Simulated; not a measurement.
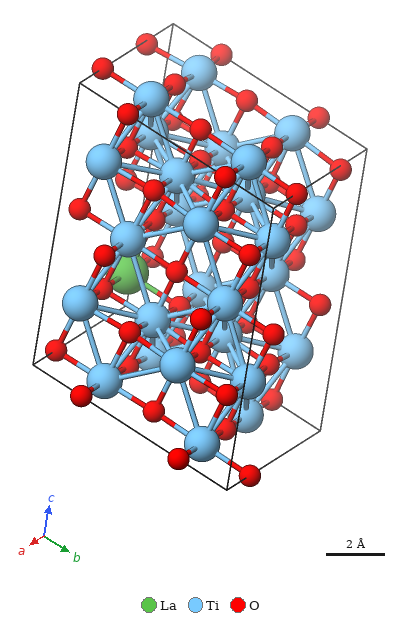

The structure as given in the input (ball-and-stick view of the cell of the calculation, seen slightly off an axis). An atom can appear more than once, as a periodic image.

**Single-point calculation, with input and output: LaTi23O32 (part 1 of 4)**

- system: LaTi23O32 (defect cell, 56 atoms in the cell)
- method: DFT PBE, scalar-relativistic, plane waves, PAW, spin-polarised

The structure derives from a Materials Project entry.

Output:
```
La: projections on atomic orbitals take those of the free atom [Kr 4d10] 4f0 5s2 5p6 5d1 6s2, of charge +0.00 (hamiltonian.pseudopotentials.projection_atoms); the dataset's partial waves leave at most 1.9e-5 of an orbital's norm unspanned inside its sphere
Engine: dft, x86_64-unknown-linux-gnu
Pseudopotentials: kind: paw
Pseudopotential: La, paw, valence charge 11, recommended cutoff 420 eV (normal), La.paw
Pseudopotential: Ti, paw, valence charge 12, recommended cutoff 420 eV (normal), Ti.paw
Pseudopotential: O, paw, valence charge 6, recommended cutoff 420 eV (normal), O.paw
Functional definition: PBE
  parameter kappa = 0.804
  parameter beta = 0.06672455060314922
  exchange = pbe_x(kappa = kappa, mu = beta*pi^2/3)
  correlation = pbe_c(beta = beta)
Crystal: 56 atoms, lattice volume = 558.475 Å³
Basis set: ecut = 420 eV, 10911 PW (Γ), exchange–correlation on 120×120×144 points (8 copies of the dense FFT grid, shifted against one another)
Bands: 297, of which v1, the nominal top of the filled ones, is band 240 counted from 1 (239 counted from 0)
Symmetry: 1 space group operations
Space group: P1 (ITA 1), of the structure as read, at distance tolerance 8.2e-5 Å
Magnetic group: BNS 1.1 (UNI 1), of the structure as read, at distance tolerance 8.2e-5 Å
k-points: 8
Non-local potential: La, projectors of the file, l = 0: 3, l = 1: 2, l = 2: 2, l = 3: 3
Non-local potential: Ti, projectors of the file, l = 0: 3, l = 1: 2, l = 2: 3, l = 3: 1
Non-local potential: O, projectors of the file, l = 0: 2, l = 1: 2, l = 2: 1
PAW form: soft (Blöchl's): semilocal exchange-correlation on the pseudo side does not see the compensation charge
PAW one-centre angular grid: La, 590 points (default); XC on 64 Gauss nodes
PAW one-centre angular grid: Ti, 590 points (default); XC on 64 Gauss nodes
PAW one-centre angular grid: O, 110 points (default); XC on 64 Gauss nodes
Initial density: superposition of atomic densities (chi_scale 0.1, normalization cell, long waves kept (reshape's long-wave potential 0.08 eV rms))
Starting moments: Σ|m| = 1.4 μB on 7 of 56 sites
Initial wavefunctions: pseudopotential atomic-orbital guess
Functional: x = pbe(κ = 0.804, μ = 0.2195149727645171), c = pbe(β = 0.06672455060314922)
SCF iter   1: F=—  HF=-81973.681187 eV  |F-HF|=—  |Δ(HF+E_count)|=         —  Δρ=6.19e-2 (↑6.19e-2 ↓5.90e-2)  dr2=1.64e2  dr2_m=1.67e-1  M=0.186 μB ∫|m|=0.402 μB  β_m=0.30  ethr=3.10e-3  ⟨swp⟩=5.0  Hψ=17858  notcnv=0  defer=30
Mixer restart at iter 1: flushing history
preconditioner: auto → Kerker (q_TF=auto, 2.659 Å⁻¹)  [metal: Δε(μ)=0.027 eV  Ē_g=9.301 eV  σ=0.050 eV  W_gap=0.29  n_scr=186 (ndim 8)  ℏωp=26.9 eV  f_vac=0.000  D(μ)=17.81/eV (n_scr^D=122)]
spin=Collinear: Kerker preconditioning applied to the charge; magnetization (m = ρ↑ − ρ↓) channel mixes plain (no charge-response kernel on spin).
SCF iter   2: F=—  HF=-81964.908255 eV  |F-HF|=—  |Δ(HF+E_count)|=    8.77e0  Δρ=2.45e-2 (↑2.45e-2 ↓2.38e-2)  dr2=1.50e1  dr2_m=1.09e-1  M=0.032 μB ∫|m|=0.154 μB  β_m=0.30  ethr=3.10e-3  ⟨swp⟩=3.0  Hψ=8243  notcnv=0  defer=676
SCF iter   3: F=—  HF=-81968.474176 eV  |F-HF|=—  |Δ(HF+E_count)|=    3.57e0  Δρ=1.71e-2 (↑1.67e-2 ↓1.71e-2)  dr2=8.91e0  dr2_m=5.79e-2  M=0.027 μB ∫|m|=0.121 μB  β_m=0.58  ethr=3.10e-3  ⟨swp⟩=2.0  Hψ=5648  notcnv=0  defer=728
SCF iter   4: F=—  HF=-81974.508172 eV  |F-HF|=—  |Δ(HF+E_count)|=    6.03e0  Δρ=1.12e-2 (↑1.09e-2 ↓1.12e-2)  dr2=5.33e0  dr2_m=6.92e-3  M=0.016 μB ∫|m|=0.059 μB  β_m=0.64  ethr=1.86e-3  ⟨swp⟩=3.0  Hψ=7371  notcnv=0  defer=728
SCF iter   5: F=—  HF=-81974.068192 eV  |F-HF|=—  |Δ(HF+E_count)|=   4.40e-1  Δρ=9.80e-3 (↑9.80e-3 ↓9.63e-3)  dr2=4.81e0  dr2_m=4.27e-4  M=0.007 μB ∫|m|=0.015 μB  β_m=0.57  ethr=1.11e-3  ⟨swp⟩=2.5  Hψ=8094  notcnv=0  defer=714
SCF iter   6: F=—  HF=-81973.733362 eV  |F-HF|=—  |Δ(HF+E_count)|=   3.35e-1  Δρ=5.60e-3 (↑5.60e-3 ↓5.20e-3)  dr2=1.35e0  dr2_m=1.52e-3  M=0.004 μB ∫|m|=0.019 μB  β_m=0.63  ethr=1.00e-3  ⟨swp⟩=2.0  Hψ=5644  notcnv=0  defer=714
SCF iter   7: F=—  HF=-81974.057332 eV  |F-HF|=—  |Δ(HF+E_count)|=   3.24e-1  Δρ=3.53e-3 (↑3.53e-3 ↓3.17e-3)  dr2=4.48e-1  dr2_m=4.83e-4  M=0.007 μB ∫|m|=0.017 μB  β_m=0.58  ethr=2.82e-4  ⟨swp⟩=2.8  Hψ=6802  notcnv=0  defer=714
SCF iter   8: F=—  HF=-81974.043443 eV  |F-HF|=—  |Δ(HF+E_count)|=   1.39e-2  Δρ=1.97e-3 (↑1.97e-3 ↓1.74e-3)  dr2=1.25e-1  dr2_m=1.65e-4  M=0.007 μB ∫|m|=0.014 μB  β_m=0.68  ethr=9.34e-5  ⟨swp⟩=2.2  Hψ=8040  notcnv=0  defer=722
preconditioner: auto → Resta (q_TF=auto, 2.659 Å⁻¹)  ε∞=7.9  [insulator: Δε(μ)=0.095 eV  Ē_g=10.250 eV  σ=0.050 eV  W_gap=0.54  n_scr=186 (ndim 8)  ℏωp=26.9 eV  f_vac=0.019  D(μ)=23.22/eV (n_scr^D=186)  ε∞_Penn≈7.9]
spin=Collinear: Resta preconditioning applied to the charge; magnetization (m = ρ↑ − ρ↓) channel mixes plain (no charge-response kernel on spin).
SCF iter   9: F=—  HF=-81974.040964 eV  |F-HF|=—  |Δ(HF+E_count)|=   2.48e-3  Δρ=1.57e-3 (↑1.57e-3 ↓1.54e-3)  dr2=9.18e-2  dr2_m=2.72e-5  M=0.007 μB ∫|m|=0.011 μB  β_m=0.59  ethr=2.60e-5  ⟨swp⟩=2.0  Hψ=7310  notcnv=0  defer=722
SCF iter  10: F=—  HF=-81974.038688 eV  |F-HF|=—  |Δ(HF+E_count)|=   2.28e-3  Δρ=1.07e-3 (↑1.07e-3 ↓1.06e-3)  dr2=4.82e-2  dr2_m=1.98e-6  M=0.006 μB ∫|m|=0.008 μB  β_m=0.47  ethr=1.92e-5  ⟨swp⟩=2.0  Hψ=7310  notcnv=0  defer=722
SCF iter  11: F=—  HF=-81974.036035 eV  |F-HF|=—  |Δ(HF+E_count)|=   2.65e-3  Δρ=3.59e-4 (↑3.59e-4 ↓3.56e-4)  dr2=4.15e-3  dr2_m=3.79e-7  M=0.006 μB ∫|m|=0.007 μB  β_m=0.43  ethr=1.01e-5  ⟨swp⟩=2.0  Hψ=5222  notcnv=0  defer=722
SCF iter  12: F=—  HF=-81974.036497 eV  |F-HF|=—  |Δ(HF+E_count)|=   4.62e-4  Δρ=1.48e-4 (↑1.48e-4 ↓1.47e-4)  dr2=5.36e-4  dr2_m=2.85e-7  M=0.006 μB ∫|m|=0.006 μB  β_m=0.47  ethr=8.67e-7  ⟨swp⟩=2.0  Hψ=7118  notcnv=0  defer=722
SCF iter  13: F=—  HF=-81974.037180 eV  |F-HF|=—  |Δ(HF+E_count)|=   6.83e-4  Δρ=1.10e-4 (↑1.10e-4 ↓1.09e-4)  dr2=3.99e-4  dr2_m=1.44e-7  M=0.005 μB ∫|m|=0.006 μB  β_m=0.49  ethr=1.12e-7  ⟨swp⟩=2.0  Hψ=7118  notcnv=0  defer=722
SCF iter  14: F=—  HF=-81974.037354 eV  |F-HF|=—  |Δ(HF+E_count)|=   1.74e-4  Δρ=7.40e-5 (↑7.40e-5 ↓7.07e-5)  dr2=1.61e-4  dr2_m=9.94e-8  M=0.005 μB ∫|m|=0.005 μB  β_m=0.53  ethr=8.32e-8  ⟨swp⟩=2.0  Hψ=6432  notcnv=0  defer=722
SCF iter  15: F=—  HF=-81974.037411 eV  |F-HF|=—  |Δ(HF+E_count)|=   5.70e-5  Δρ=4.69e-5 (↑4.69e-5 ↓4.68e-5)  dr2=7.92e-5  dr2_m=4.05e-8  M=0.004 μB ∫|m|=0.005 μB  β_m=0.52  ethr=3.36e-8  ⟨swp⟩=2.0  Hψ=6944  notcnv=0  defer=722
SCF iter  16: F=—  HF=-81974.038016 eV  |F-HF|=—  |Δ(HF+E_count)|=   6.04e-4  Δρ=3.96e-5 (↑3.96e-5 ↓3.84e-5)  dr2=5.38e-5  dr2_m=2.45e-8  M=0.004 μB ∫|m|=0.005 μB  β_m=0.44  ethr=1.65e-8  ⟨swp⟩=2.0  Hψ=6792  notcnv=0  defer=722
SCF iter  17: F=—  HF=-81974.038019 eV  |F-HF|=—  |Δ(HF+E_count)|=   3.22e-6  Δρ=1.92e-5 (↑1.92e-5 ↓1.88e-5)  dr2=1.50e-5  dr2_m=1.70e-8  M=0.004 μB ∫|m|=0.004 μB  β_m=0.41  ethr=1.12e-8  ⟨swp⟩=2.0  Hψ=6078  notcnv=0  defer=722
SCF iter  18: F=—  HF=-81974.038020 eV  |F-HF|=—  |Δ(HF+E_count)|=   1.28e-6  Δρ=7.67e-6 (↑7.67e-6 ↓7.63e-6)  dr2=2.03e-6  dr2_m=1.41e-8  M=0.003 μB ∫|m|=0.004 μB  β_m=0.49  ethr=3.14e-9  ⟨swp⟩=2.0  Hψ=6946  notcnv=0  defer=722
SCF iter  19: F=—  HF=-81974.038022 eV  |F-HF|=—  |Δ(HF+E_count)|=   1.21e-6  Δρ=8.39e-6 (↑8.39e-6 ↓8.03e-6)  dr2=2.69e-6  dr2_m=1.17e-8  M=0.003 μB ∫|m|=0.004 μB  β_m=0.49  ethr=4.24e-10  ⟨swp⟩=2.0  Hψ=6438  notcnv=0  defer=722
SCF iter  20: F=—  HF=-81974.038022 eV  |F-HF|=—  |Δ(HF+E_count)|=   2.11e-7  Δρ=4.70e-6 (↑4.18e-6 ↓4.70e-6)  dr2=6.49e-7  dr2_m=1.02e-8  M=0.003 μB ∫|m|=0.003 μB  β_m=0.51  ethr=4.24e-10  ⟨swp⟩=2.0  Hψ=6276  notcnv=0  defer=722
SCF iter  21: F=—  HF=-81974.038022 eV  |F-HF|=—  |Δ(HF+E_count)|=   9.32e-8  Δρ=2.94e-6 (↑2.69e-6 ↓2.94e-6)  dr2=2.25e-7  dr2_m=8.38e-9  M=0.003 μB ∫|m|=0.003 μB  β_m=0.54  ethr=1.35e-10  ⟨swp⟩=2.0  Hψ=6376  notcnv=0  defer=722
SCF iter  22: F=—  HF=-81974.038022 eV  |F-HF|=—  |Δ(HF+E_count)|=   3.53e-8  Δρ=2.54e-6 (↑2.54e-6 ↓2.28e-6)  dr2=1.80e-7  dr2_m=6.78e-9  M=0.002 μB ∫|m|=0.003 μB  β_m=0.48  ethr=4.70e-11  ⟨swp⟩=2.0  Hψ=6779  notcnv=0  defer=722
SCF iter  23: F=—  HF=-81974.038022 eV  |F-HF|=—  |Δ(HF+E_count)|=   1.60e-9  Δρ=1.59e-6 (↑1.42e-6 ↓1.59e-6)  dr2=4.33e-8  dr2_m=5.90e-9  M=0.002 μB ∫|m|=0.003 μB  β_m=0.51  ethr=3.76e-11  ⟨swp⟩=2.0  Hψ=5866  notcnv=0  defer=722
SCF iter  24: F=—  HF=-81974.038022 eV  |F-HF|=—  |Δ(HF+E_count)|=   8.45e-9  Δρ=1.29e-6 (↑1.08e-6 ↓1.29e-6)  dr2=1.53e-8  dr2_m=4.97e-9  M=0.002 μB ∫|m|=0.002 μB  β_m=0.56  ethr=9.03e-12  ⟨swp⟩=2.0  Hψ=6128  notcnv=0  defer=722
SCF iter  25: F=—  HF=-81974.038022 eV  |F-HF|=—  |Δ(HF+E_count)|=   6.53e-9  Δρ=1.13e-6 (↑1.13e-6 ↓8.96e-7)  dr2=1.16e-8  dr2_m=3.95e-9  M=0.002 μB ∫|m|=0.002 μB  β_m=0.69  ethr=3.20e-12  ⟨swp⟩=2.0  Hψ=6505  notcnv=0  defer=722
SCF iter  26: F=—  HF=-81974.038022 eV  |F-HF|=—  |Δ(HF+E_count)|=   5.09e-9  Δρ=1.07e-6 (↑8.73e-7 ↓1.07e-6)  dr2=1.83e-8  dr2_m=3.03e-9  M=0.002 μB ∫|m|=0.002 μB  β_m=0.74  ethr=2.43e-12  ⟨swp⟩=12.1  Hψ=24821  notcnv=0
SCF iter  27: F=—  HF=-81974.038022 eV  |F-HF|=—  |Δ(HF+E_count)|=   6.00e-9  Δρ=1.08e-6 (↑7.89e-7 ↓1.08e-6)  dr2=2.02e-8  dr2_m=1.81e-9  M=0.001 μB ∫|m|=0.001 μB  β_m=0.64  ethr=2.43e-12  ⟨swp⟩=3.0  Hψ=9975  notcnv=0
SCF iter  28: F=—  HF=-81974.038022 eV  |F-HF|=—  |Δ(HF+E_count)|=   4.13e-9  Δρ=6.89e-7 (↑6.89e-7 ↓5.49e-7)  dr2=8.16e-9  dr2_m=7.27e-10  M=0.001 μB ∫|m|=0.001 μB  β_m=0.54  ethr=2.43e-12  ⟨swp⟩=3.0  Hψ=9729  notcnv=0
SCF iter  29: F=-81974.038022 eV  HF=-81974.038022 eV  |F-HF|=2.23e-9  |Δ(HF+E_count)|=   1.59e-9  Δρ=4.18e-7 (↑3.04e-7 ↓4.18e-7)  dr2=2.75e-9  dr2_m=2.51e-10  M=0.000 μB ∫|m|=0.001 μB  ethr=1.70e-12  ⟨swp⟩=2.2  Hψ=8662  notcnv=0
SCF 1 converged in 29 iterations: F = -81974.038022 eV  dr2 = 2.75e-9
  greatest PAW one-centre occupation: 0.999 electrons in one spin orbital (limit 2), on the Ti atom at site 5 (counted from 0), in its partial waves of l = 0
Starting moments: Σ|m| = 48.07 μB on 30 of 56 sites
```

Time and hardware: the run behind this (56 atoms in its input) took 5.9 min of wall time on 8 threads of Intel Xeon Platinum 8259CL (Skylake/Cascade Lake), with a peak memory of 6.6 GiB. The command was `dft run input.yaml --threads 8 --pin off --max-ram 16384MiB --backend cpu --events-out ev --progress --plain --runs-dir out`. The host was shared, so the time is rough. The program was a development build.
